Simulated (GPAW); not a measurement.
**Cs2O (R-3m): G0W0 with GPAW, start to end**

Wanted: ground state, empty states, screening and self-energy for Cs2O (R-3m).

Calculated with GPAW 26.7.0; LDA and many-body steps on it, plane waves.

### Step 1. The structure

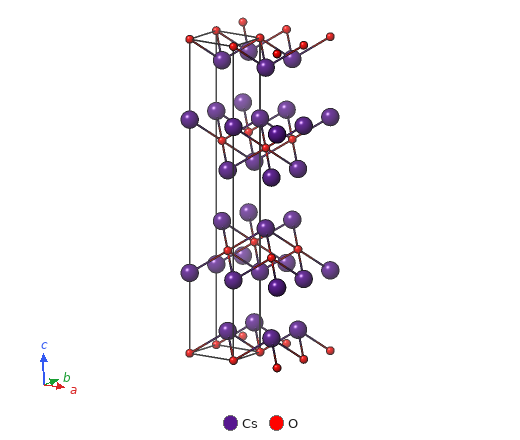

Start, viewed slightly off an axis; caesium purple, oxygen red. 2×2×1 cells are drawn. This picture shows the conventional cell, with its axes. Bonds to atoms that aren't drawn are left out. Some periodic images of atoms are drawn too.

As a file:

```cif
data_structure
_symmetry_space_group_name_H-M 'R-3m:H'
_symmetry_Int_Tables_number 166
_cell_length_a 4.2560
_cell_length_b 4.2560
_cell_length_c 18.9900
_cell_angle_alpha 90.000
_cell_angle_beta 90.000
_cell_angle_gamma 120.000
_cell_volume 297.89
loop_
_atom_site_label
_atom_site_type_symbol
_atom_site_symmetry_multiplicity
_atom_site_Wyckoff_symbol
_atom_site_fract_x
_atom_site_fract_y
_atom_site_fract_z
_atom_site_occupancy
Cs1 Cs 6 c 0.33333 0.66667 0.92267 1
O1 O 3 a 0.00000 0.00000 0.00000 1
```

The cell and positions come from the Crystallography Open Database and are kept as given unless a step says otherwise. Spin-orbit coupling is left out unless a step names it.

### Step 2. Ground state

This step: GPAW 26.7.0; DFT, LDA, plane waves, PAW.

The ground-state density comes first.

Input file run.py:

```python
import json
import numpy as np
from gpaw.mpi import world
from ase import Atoms
from gpaw import GPAW, PW, FermiDirac

atoms = Atoms(['Cs', 'Cs', 'O'],
    cell=[[2.1280000000, 1.2286013728, 6.3300000000],
      [-2.1280000000, 1.2286013728, 6.3300000000],
      [0.0000000000, -2.4572027457, 6.3300000000]],
    scaled_positions=[[0.2560000000, 0.2560000000, 0.2560000000],
      [0.7440000000, 0.7440000000, 0.7440000000],
      [0.0000000000, 0.0000000000, 0.0000000000]],
    pbc=(True, True, True))
calc = GPAW(mode=PW(600),
    xc='LDA',
    kpts={'size': (6, 6, 6), 'gamma': True},
    occupations=FermiDirac(0.001),
    nbands=-7,
    convergence={'density': 1e-6, 'bands': -3},
    maxiter=100,
    txt='gs.txt')
atoms.calc = calc
res = {'energy': atoms.get_potential_energy()}
kpts = calc.get_ibz_k_points()
res['kpts'] = kpts
res['eigenvalues'] = [calc.get_eigenvalues(kpt=k) for k in range(len(kpts))]
res['n_electrons'] = calc.get_number_of_electrons()
calc.write('gs.gpw')

if world.rank == 0:
    with open('result.json', 'w') as f:
        json.dump(res, f, default=lambda x: x.tolist())
```

On the command line:

```bash
> mpirun -n 4 gpaw python run.py
```

Numbers of over 12 decimals in the logs are rounded to 6 here.

The log of the run:

```text
__  _  _
 | _ |_)|_||  |
 |__||  | ||/\| - 26.7.0

Input parameters:
  mode=PW(ecut=600.0),
  convergence={'density': 1e-06, 'bands': -3},
  kpts=MonkhorstPack(size=(6, 6, 6), gamma=True),
  maxiter=100,
  nbands=-7,
  occupations=Occupations(name='fermi-dirac', width=0.001, fixmagmom=False),
  xc=XC(name='LDA')
  [... matrices ...]
Diagonalizing LCAO Hamiltonian
Converting LCAO to pw mode

       Cs

       Cs

       O

Atoms  # Å, Bohr magnetons
|   | symbol |         x |         y |         z |    initial magnetic moments |
| 0 |     Cs | -0.000000 | -0.000000 |  4.861440 | ( 0.0000,  0.0000,  0.0000) |
| 1 |     Cs | -0.000000 | -0.000000 | 14.128560 | ( 0.0000,  0.0000,  0.0000) |
| 2 |      O |  0.000000 |  0.000000 |  0.000000 | ( 0.0000,  0.0000,  0.0000) |

Unit cell  # Å
| periodic |         x |         y |        z |  lengths |    angles |
|      yes |  2.128000 |  1.228601 | 6.330000 | 6.790195 | 36.527664 |
|      yes | -2.128000 |  1.228601 | 6.330000 | 6.790195 | 36.527664 |
|      yes |  0.000000 | -2.457203 | 6.330000 | 6.790195 | 36.527664 |

Number of symmetries: 12
Symmetry operations  # r_c * U_cc + t_c -> r_c
|    | kind |            matrix            |
|  0 |  E   |  1, 0, 0,  0, 1, 0,  0, 0, 1 |
|  1 |  σ   |  1, 0, 0,  0, 0, 1,  0, 1, 0 |
|  2 |  σ   |  0, 1, 0,  1, 0, 0,  0, 0, 1 |
|  3 |  C3  |  0, 1, 0,  0, 0, 1,  1, 0, 0 |
|  4 |  C3  |  0, 0, 1,  1, 0, 0,  0, 1, 0 |
|  5 |  σ   |  0, 0, 1,  0, 1, 0,  1, 0, 0 |
|  6 |  C2  |  0, 0,-1,  0,-1, 0, -1, 0, 0 |
|  7 |  S6  |  0, 0,-1, -1, 0, 0,  0,-1, 0 |
|  8 |  S6  |  0,-1, 0,  0, 0,-1, -1, 0, 0 |
|  9 |  C2  |  0,-1, 0, -1, 0, 0,  0, 0,-1 |
| 10 |  C2  | -1, 0, 0,  0, 0,-1,  0,-1, 0 |
| 11 |  i   | -1, 0, 0,  0,-1, 0,  0, 0,-1 |

BZ-sampling:
  Number of BZ points: 216
  Number of IBZ points: 32

  Monkhorst-Pack size: [6, 6, 6]
  Monkhorst-Pack shift: [0.083333, 0.083333, 0.083333]

K-points  # in reciprocal-cell coordinates
|     |                                coordinates |     weight |
|   0 | (  0.00000000,   0.00000000,   0.00000000) | 0.00462963 |
|   1 | (  0.16666667,   0.00000000,  -0.16666667) | 0.02777778 |
|   2 | (  0.16666667,   0.00000000,   0.00000000) | 0.02777778 |
|   3 | (  0.16666667,   0.16666667,  -0.16666667) | 0.02777778 |
|   4 | (  0.16666667,   0.16666667,   0.00000000) | 0.02777778 |
|   5 | (  0.16666667,   0.16666667,   0.16666667) | 0.00925926 |
|   6 | (  0.33333333,  -0.16666667,  -0.16666667) | 0.02777778 |
|   7 | (  0.33333333,   0.00000000,  -0.33333333) | 0.02777778 |
|   8 | (  0.33333333,   0.00000000,  -0.16666667) | 0.05555556 |
|   9 | (  0.33333333,   0.00000000,   0.00000000) | 0.02777778 |
| ... |                                            |            |
|  31 | (  0.50000000,   0.50000000,   0.50000000) | 0.00462963 |

Plane wave coefficients: 3349
Cutoff: 600.0 eV

Spin-components: 1 (collinear spins)
Bands:           19
Projectors:      15
Spin-degeneracy: 2
Datatype:        complex128

  Storage: CPU
  Wave functions: 32_345_600 bytes (8_086_400 per core)
  Projectors: 37_452_800 bytes (9_363_200 per core)
  [... matrices ...]
Parallelization:
  kpt:    4
  domain: 1
  band:   1

Density:
  Valence electrons: 24.0
  Components: 1
  Grid points: [40 40 40]
  Charge: 0.0  # |e|

Potential:
  Grid points: [40 40 40]

species:
  Cs:
    name:    Caesium
    Z:       55.0
    valence: 9
    core:    46
    charge:  0.0  # [|e|]
    compensation charges:
      type: gauss
      rc: 0.33  # [Å]
      lmax: 2
    cutoffs:
      filter: 2.06  # [Å]
      core: 2.51  # [Å]
    projectors
    | kind |    occ | energy [eV] | rcut [Å] |
    |   5s |  2.000 |     -26.872 |    1.164 |
    |   6s |  1.000 |      -2.224 |    1.164 |
    |   5p |  6.000 |     -13.611 |    1.058 |
    |    p |        |      13.601 |    1.058 |
    |    d |        |       0.000 |    1.058 |

    Using partial waves for Cs as LCAO basis

  O:
    name:    Oxygen
    Z:       8.0
    valence: 6
    core:    2
    charge:  0.0  # [|e|]
    compensation charges:
      type: gauss
      rc: 0.21  # [Å]
      lmax: 2
    cutoffs:
      filter: 1.17  # [Å]
      core: 0.83  # [Å]
    projectors
    | kind |    occ | energy [eV] | rcut [Å] |
    |   2s |  2.000 |     -23.752 |    0.688 |
    |   2p |  4.000 |      -9.195 |    0.598 |
    |    s |        |       3.459 |    0.688 |
    |    p |        |      18.016 |    0.598 |
    |    d |        |       0.000 |    0.619 |

    Using partial waves for O as LCAO basis

Reference energy: -425296.438600  # eV

eigensolver:
  PPCG
  Converge bands: -3
  niter=2

density mixing:
  MSR1-Mixer
  Pratt-step length: 0.05
  Maximum mixing coefficient: 0.75
  Old densities: 10
  SVD Regularization: 0.005
  Good broyden scale: 1.0
  Trust region scale: 1.0
  Backstep threshold: 4.0
  History deletion threshold: 6.0
  Fourier metric: weight=20.0, sigma=0.015

occupation numbers:
  Fermi-Dirac:
    width: 0.0010  # eV

poisson solver:
  ecut: 4800.0  # eV

xc functional:
  name: None

Initialization done in: 1.368 s

convergence criteria:
- Maximum integral of absolute [dens]ity change: 1e-06 electrons / valence electron
- Maximum [total energy] change in last 3 cyles: 0.0005 eV / valence electron
- Maximum integral of absolute [eigenst]ate change: 4e-08 eV^2 / valence electron
maximum number of iterations: 100

SCF iterations
|iter     |     time |      energy | eigst |  dens |
|iter:   1|  |  -15.202180 | +1.30 |       |
|iter:   2|  |  -14.007357 | +0.27 | -0.93 |
|iter:   3|  |  -11.491821 | -0.54 | -0.98 |
|iter:   4|  |  -11.267576 | -1.34 | -1.26 |
|iter:   5|  |  -11.223038 | -1.59 | -1.53 |
|iter:   6|  |  -11.187887 | -2.14 | -1.81 |
|iter:   7|  |  -11.183424 | -2.71 | -2.21 |
|iter:   8|  |  -11.183304c| -3.27 | -2.84 |
|iter:   9|  |  -11.183284c| -4.15 | -3.47 |
|iter:  10|  |  -11.183284c| -5.27 | -4.17 |
|iter:  11|  |  -11.183284c| -6.00 | -4.86 |
|iter:  12|  |  -11.183284c| -7.19 | -5.20 |
|iter:  13|  |  -11.183284c| -8.38c| -5.92 |
|iter:  14|  |  -11.183284c| -8.81c| -6.66c|

Converged in 14 steps
SCF loop duration: 21.088 s (1.506 s/step)
Energy contributions relative to reference atoms: (reference = -425296.438600)
  [... matrices ...]
Energy contributions:
  Kinetic:           4.945961
  Coulomb:          -1.084693
  Zero:              0.097361
  External:          0.000000
  Xc:              -15.141913
  Entropy:          -0.000000
  Spinorbit:         0.000000
  ----------------------------
  Free energy:     -11.183284
  Extrapolated:    -11.183284

dipole moment: (0.000000, 0.000000, -53.346775)  # |e|*Ang

Fermi level: 5.719
Eigenvalues  # (at kpt = [0.000, 0.000, 0.000])
| band index |      eig [eV] | occ [0-2] |
|          0 |       -16.442 |     2.000 |
|        ... |               |           |
|          4 |        -2.716 |     2.000 |
|          5 |        -2.716 |     2.000 |
|          6 |        -2.458 |     2.000 |
|          7 |        -2.458 |     2.000 |
|          8 |        -2.301 |     2.000 |
|          9 |         4.155 |     2.000 |
|         10 |         4.502 |     2.000 |
|         11 |         4.502 |     2.000 |
|         12 |         6.078 |     0.000 |
|         13 |         8.677 |     0.000 |
|         14 |         9.836 |     0.000 |
|         15 |         9.836 |     0.000 |
|         16 |        11.026 |     0.000 |
|         17 |        11.135 |     0.000 |
|         18 |        11.135 |     0.000 |

Gap: 0.945 eV
Transition (v -> c):
  (s=0, k=19, n=11, [0.50, 0.00, 0.00]) -> (s=0, k=0, n=12, [0.00, 0.00, 0.00])
Direct/indirect transitions are different
Direct gap: 1.576 eV
Transition at: (s=0, k=0, n=11, [0.00, 0.00, 0.00])
# Writing to gs.gpw (mode='')
  [... matrices ...]
```

Elapsed: 24 s, on 4 MPI ranks of Arm Neoverse V1, shared host; peak memory 0.9 GiB; 97 s of CPU time.

This step gave:

| Property | Result |
| --- | --- |
| total energy | -11.18 eV |
| gap | 0.9453 eV |
| k of the valence top | 0.5, 0, 0 |
| k of the conduction bottom | 0, 0, 0 |
| least direct gap | 1.576 eV |

The gap is indirect, with the least direct gap 0.63 eV higher.

### Step 3. Empty states on the mesh, 4×4×4 mesh, 89 bands

The sums over transitions need many empty states on a uniform mesh; this step solves for them.

Input file run.py:

```python
import json
import numpy as np
from gpaw.mpi import world
from gpaw import GPAW

calc = GPAW('gs.gpw').fixed_density(kpts={'size': (4, 4, 4), 'gamma': True},
    nbands=103,
    convergence={'bands': 89},
    txt='nscf.txt')
calc.write('full.gpw', mode='all')
res = {}
kpts = calc.get_ibz_k_points()
res['kpts'] = kpts
res['eigenvalues'] = [calc.get_eigenvalues(kpt=k) for k in range(len(kpts))]
res['n_electrons'] = calc.get_number_of_electrons()

if world.rank == 0:
    with open('result.json', 'w') as f:
        json.dump(res, f, default=lambda x: x.tolist())
```

On the command line:

```bash
> mpirun -n 4 gpaw python run.py
```

The log of the run:

```text
Diagonalizing LCAO Hamiltonian
Converting LCAO to pw mode
convergence criteria:
- Maximum integral of absolute [eigenst]ate change: 4e-08 eV^2 / valence electron
maximum number of iterations: 100

SCF iterations
|iter     |     time |      energy | eigst |  dens |
|iter:   1|  |             | +4.11 |       |
|iter:   2|  |             | +2.86 |       |
|iter:   3|  |             | +1.74 |       |
[...]
|iter:  12|  |             | -6.77 |       |
|iter:  13|  |             | -7.34 |       |
|iter:  14|  |             | -7.77c|       |
SCF steps: 14
  __  _  _
 | _ |_)|_||  |
 |__||  | ||/\| - 26.7.0

Input parameters:
  mode=PW(ecut=600.0),
  convergence={'bands': 89},
  gpts=array([40, 40, 40]),
  kpts=MonkhorstPack(size=(4, 4, 4), gamma=True),
  maxiter=100,
  nbands=103,
  occupations=Occupations(name='fermi-dirac', width=0.001, fixmagmom=False),
  parallel={},
  xc=XC(name='LDA')
# Writing to full.gpw (mode='all')
  [... matrices ...]

timing:  # [seconds]
  Total: 0.046  # ━━━━━━━━━━━━━━━━━━━━━━━━━━━━━━━━━━━━━━━━━━━━━━━━━━━━━━━━━━━
```

Run time: 60 s. Hardware: 4 MPI ranks; peak memory 1.1 GiB.

This step gave:

```
gap                                                           : 0.9453 eV
k of the valence top                                          : 0.5, 0, 0
k of the conduction bottom                                    : 0, 0, 0
least direct gap                                              : 1.576 eV
k points computed                                             : 13
lowest point of the top converged band, above the valence top : 39.95 eV
```

On this mesh the gap is 0.945 eV.

### Step 4. Screening and self-energy, 4×4×4 mesh, 79 bands, screening to 50 eV

G0W0 replaces the xc potential by the self-energy, built once from these orbitals. Only a window of levels is corrected, while the sums run over the empty bands that the input names.

This step: G0W0 on LDA, plane waves, PAW.

Input file run.py:

```python
import json
import numpy as np
from gpaw.mpi import world
from gpaw.response.g0w0 import G0W0

gw = G0W0('full.gpw',
    filename='gw',
    kpts=[0, 6],
    bands=(10, 14),
    ecut=50,
    nbands=79,
    integrate_gamma='WS',
    ppa=True)
gw.calculate()
res = {mode: {k: v for k, v in r.items() if k != 'sigma_eskwn'}
       for mode, r in gw.all_results.items()}

if world.rank == 0:
    with open('result.json', 'w') as f:
        json.dump(res, f, default=lambda x: x.tolist())
```

On the command line:

```bash
> mpirun -n 4 gpaw python run.py
```

The log of the run:

```text
Using integrator: PointIntegrator
FrequencyGridDescriptor(from 0.000+0.000j to 0.000+27.211j eV, 2 points)
Nonperiodic BCs:  [False False False]
Using integrator: PointIntegrator
FrequencyGridDescriptor(from 0.000+0.000j to 0.000+27.211j eV, 2 points)
Nonperiodic BCs:  [False False False]
  ___  _ _ _
 |   || | | |
 | | || | | |
 |__ ||_____|
 |___|

BZ k-points: Symmetries present (total): 12

  [... matrices ...]
64 k-points: 4 x 4 x 4 Monkhorst-Pack grid + [1/8,1/8,1/8]
13 k-points in the irreducible part of the Brillouin zone
       k-points in crystal coordinates                weights
   0:     0.00000000    0.00000000    0.00000000          1/64
   1:     0.25000000    0.00000000   -0.25000000          6/64
   2:     0.25000000    0.00000000    0.00000000          6/64
   3:     0.25000000    0.25000000   -0.25000000          6/64
   4:     0.25000000    0.25000000    0.00000000          6/64
   5:     0.25000000    0.25000000    0.25000000          2/64
   6:     0.50000000    0.00000000    0.00000000          3/64
   7:     0.50000000    0.25000000   -0.25000000          6/64
   8:     0.50000000    0.25000000    0.00000000         12/64
   9:     0.50000000    0.25000000    0.25000000          6/64
          ...
  12:     0.50000000    0.50000000    0.50000000          1/64

Distributing spins, k-points and bands (1 x 2 x 4) over 4 processes
Number of blocks: 1

Quasi particle states:
k-points (IBZ indices): [0, 6]
Band range: (10, 14)
  [... matrices ...]
Computational parameters:
Plane wave cut-off: 50 eV
Number of bands: 79
Coulomb cutoff: None
Broadening: 0.1 eV

fxc modes: GW
Kernel: RPA
Using Godby-Needs plasmon-pole approximation:
  Fitting energy: i*E0, E0 = 1.000 Hartree
Summing all q:

Calculating screened Coulomb potential
No Coulomb truncation
FrequencyGridDescriptor(from 0.000+0.000j to 0.000+27.211j eV, 2 points)
Removing empty qpoint cache files...

Calculating chi0 body with:
    Ground state adapter containing:
    Number of spins: 1
    Number of kpoints: 64
    Number of irreducible kpoints: 13
    Number of completely occupied states: 12
    Number of partially occupied states: 12
    Occupied states memory: 11.71875 M / cpu

    Linear response parametrization:
    q_c: [0.0, 0.0, 0.0]
    Number of frequency points: 2
    Planewave cutoff: 50.0
    Number of bands: 79
    Number of planewaves: 85
    Broadening (eta): 1e-06
    comm.size: 4
    kncomm.size: 4
    blockcomm.size: 1

    Memory estimate of potentially large arrays:
        chi0_wGG: 0.220490 M / cpu
Integrating chi0 body.

Symmetries of q_c:
    Direct symmetries (Uq -> q): 12
    Indirect symmetries (TUq -> q): 0
In total 12 allowed symmetries.

  [... matrices ...]
13 groups of equivalent kpoints. 79.6875% reduction.

Integral kind: response function
Integrating chi0 head and wings.

Symmetries of q_c:
    Direct symmetries (Uq -> q): 12
    Indirect symmetries (TUq -> q): 0
In total 12 allowed symmetries.

  [... matrices ...]
13 groups of equivalent kpoints. 79.6875% reduction.

Integral kind: response function wings

Calculating chi0 body with:
    Ground state adapter containing:
    Number of spins: 1
    Number of kpoints: 64
    Number of irreducible kpoints: 13
    Number of completely occupied states: 12
    Number of partially occupied states: 12
    Occupied states memory: 11.71875 M / cpu

    Linear response parametrization:
[... the further q-points ...]

Results:
f:      Occupation numbers
eps:     KS-eigenvalues [eV]
vxc:     KS vxc [eV]
exx:     Exact exchange [eV]
sigma:   Self-energies [eV]
dsigma:  Self-energy derivatives
Z:       Renormalization factors
qp:      QP-energies [eV]

k-point 0 (0): (0.000, 0.000, 0.000)                GW
band       f     eps     vxc     exx   sigma  dsigma       Z      qp
                                                                   GW
  10   1.000   4.502 -17.801 -22.489   4.614  -0.359   0.736   4.448
  11   1.000   4.502 -17.801 -22.489   4.614  -0.359   0.736   4.448
  12   0.000   6.078  -8.881  -4.831  -3.189  -0.188   0.842   6.803
  13   0.000   8.677 -12.075  -8.025  -2.680  -0.235   0.810   9.786

k-point 1 (6): (0.500, 0.000, 0.000)                GW
band       f     eps     vxc     exx   sigma  dsigma       Z      qp
                                                                   GW
  10   1.000   4.884 -18.752 -23.384   4.646  -0.352   0.740   4.894
  11   1.000   5.133 -19.029 -23.433   4.472  -0.342   0.745   5.183
  12   0.000   8.026  -9.709  -5.662  -3.055  -0.202   0.832   8.852
  13   0.000   8.347  -9.430  -4.841  -3.415  -0.196   0.836   9.329
```

Run time: 2.3 min. Hardware: 4 MPI ranks; peak memory 2 GiB.

Numbers from this step:

```yaml
g0w0_gap_on_the_points_computed: 1.620 eV
least_direct_g0w0_gap_on_the_computed_points: 2.355 eV
z_at_the_valence_top: 0.7449
z_at_the_conduction_bottom: 0.8417
starting_gap_on_the_mesh: 0.9453 eV
k_of_the_valence_top: 0.5, 0, 0
k_of_the_conduction_bottom: 0, 0, 0
```

The gap on the mesh goes from 0.95 eV to 1.62 eV, a correction of +0.67 eV.

Limits: finite bands, cutoff and mesh; no spin-orbit coupling. v1 is the top filled band, c1 the lowest empty one. Levels before and after the correction, in eV, zero at the valence-band top of each column:

|  | conduction bottom | valence top |
| --- | --- | --- |
| Kohn-Sham | 0.95 | 0.00 |
| G0W0 | 1.62 | 0.00 |

|  | level | energy (eV) |
| --- | --- | --- |
| Kohn-Sham | Γ v2-v1 | -0.631 |
| Kohn-Sham | Γ c1 | 0.945 |
| Kohn-Sham | Γ c2 | 3.544 |
| Kohn-Sham | (0.5 0 0) v2 | -0.249 |
| Kohn-Sham | (0.5 0 0) v1 | 0.000 |
| Kohn-Sham | (0.5 0 0) c1 | 2.893 |
| Kohn-Sham | (0.5 0 0) c2 | 3.214 |
| G0W0 | Γ v2-v1 | -0.736 |
| G0W0 | Γ c1 | 1.620 |
| G0W0 | Γ c2 | 4.602 |
| G0W0 | (0.5 0 0) v2 | -0.290 |
| G0W0 | (0.5 0 0) v1 | 0.000 |
| G0W0 | (0.5 0 0) c1 | 3.668 |
| G0W0 | (0.5 0 0) c2 | 4.146 |

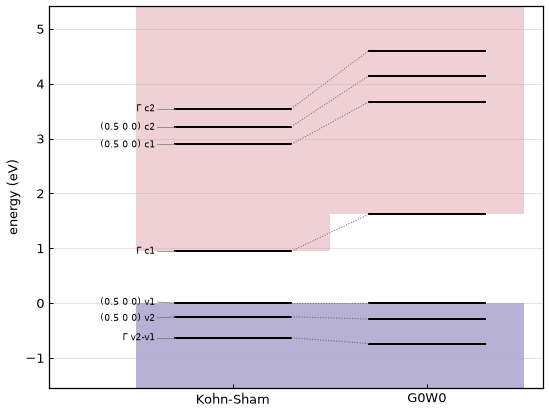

Levels before and after the correction. Shaded: valence and conduction bands.

### Step 5. Where the time went

Times are wall times on 4 MPI ranks of Arm Neoverse V1, shared host, good to a factor of about two.

| step | time | share | memory (GiB) |
| --- | --- | --- | --- |
| ground state | 24 s | 11 % | 0.9 |
| empty states on the mesh | 60 s | 27 % | 1.1 |
| screening and self-energy | 2.3 min | 62 % | 2.0 |

### Step 6. What came out

| Property | Result |
| --- | --- |
| LDA gap | 0.95 eV, indirect |
| G0W0 gap on the mesh | 1.62 eV |
| GW settings | 4×4×4 mesh, 79 bands, screening to 50 eV, Godby-Needs plasmon pole |
| known limits | not at the basis limit; no spin-orbit coupling |

What this shows: G0W0 moves the gap on the mesh from 0.95 eV to 1.62 eV (+0.67 eV), with Z of 0.74 and 0.84 at the edges. Only 2 of the mesh's irreducible points were corrected, so a valley elsewhere could overtake. The dearest step here is «screening and self-energy». Bands and cutoff are finite, so the gap is not at the basis limit. The miss can reach some tenths of an eV and take either sign; the mesh is an error of its own. These stock PAW sets were not made for GW. In the G0W0 run levels were corrected at 2 k points alone, so a gap called «on the mesh» is the least over those, and an edge elsewhere would be missed. The many-body steps are scalar-relativistic: spin-orbit coupling is not in them.

[Paths, hosts, dates, memory and timing lines, banners, echoed tables and standing remarks are left out of the program output.]

[Logs are printed without paths, hosts, clocks, repeated set-up lines and the standing remarks that a program may print on its own settings, such as how far it seeks lower states.]

[Runs of the session that timed out or met a known fault of the program may be left out.]

[Hosts, paths, dates, database ids (printed as entryN), source tags and the programs' standing remarks are cut or masked in the printed files.]
